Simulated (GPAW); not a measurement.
The O K edge of atom 5 in Sr2Ti2O5 (Cmmm), with 2 Ti at 1.95 Å (linear, site symmetry mmm), was computed in 2 ways: excited-electron core hole (neutral cell) and no core hole. Program and functional: GPAW, LDA, Gaussian full width 0.9 eV up to 4 eV, rising linearly to 3.5 eV at 25 eV; cells of 9 and 18 atoms (the run without a hole in the smaller).

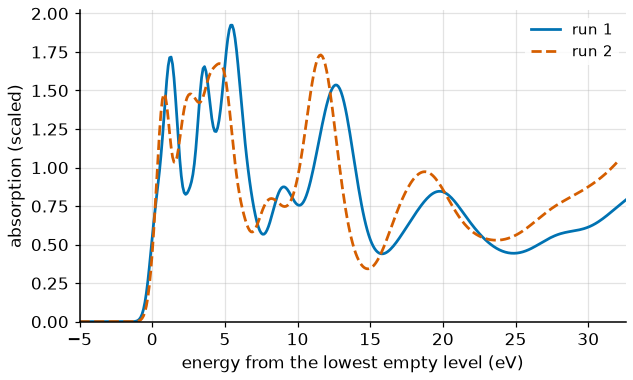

Each run is counted from its own lowest empty level or Fermi level and scaled to a mean of 1 over its first 20 eV.

**Question.** Which run is which?

Run 1: no core hole (area from −2 to 6 eV 8.2, main maxima 1.3 eV (1.72), 3.6 eV (1.65), 5.5 eV (1.92) and 12.6 eV (1.54)). Run 2: excited-electron core hole (neutral cell) (area from −2 to 6 eV 8.2, main maxima 0.8 eV (1.48), 2.6 eV (1.48), 4.6 eV (1.67) and 11.6 eV (1.73)). With each curve scaled to its own mean, the area from −2 to 6 eV with the hole is 8.2 against 8.2, and the centre of weight from −1 to 20 eV moves by +0.1 eV (first and strongest maxima below 20 eV: 1.3 eV (1.72), 3.6 eV (1.65) and 5.5 eV (1.92) without the hole, 0.8 eV (1.48), 4.6 eV (1.67) and 11.6 eV (1.73) with it); the shape changes all the same, by 32 % r.m.s.

Wall times of the underlying runs (GPAW, LDA, Sr2Ti2O5, cutoff 500 eV), all on 4 MPI ranks of Arm Neoverse V2, shared host:

| run | atoms | k-mesh | spectrum's k-mesh | empty bands | core hole | wall time |
| --- | --- | --- | --- | --- | --- | --- |
| SCF | 9 | 5×5×6 | – | – | – | 34 s |
| core-level spectrum | 9 | 6×6×9 | 4×4×5 | 86 | – | 100 s |
| core-level spectrum | 18 | 3×3×3 | 4×4×4 | 168 | XCH | 4.8 min |

[Hosts, paths, dates, database ids (printed as entryN), source tags and the programs' standing remarks are cut or masked in the printed files.]

[Lists of maxima count a maximum above −3 eV only where it reaches 4 % of the highest in the window and stands out from its surroundings by 2 % of it (1.5 % where it reaches 55 %); shoulders and weaker maxima are passed over, and of the rest the first, up to two pre-edge ones and the few strongest are named.]
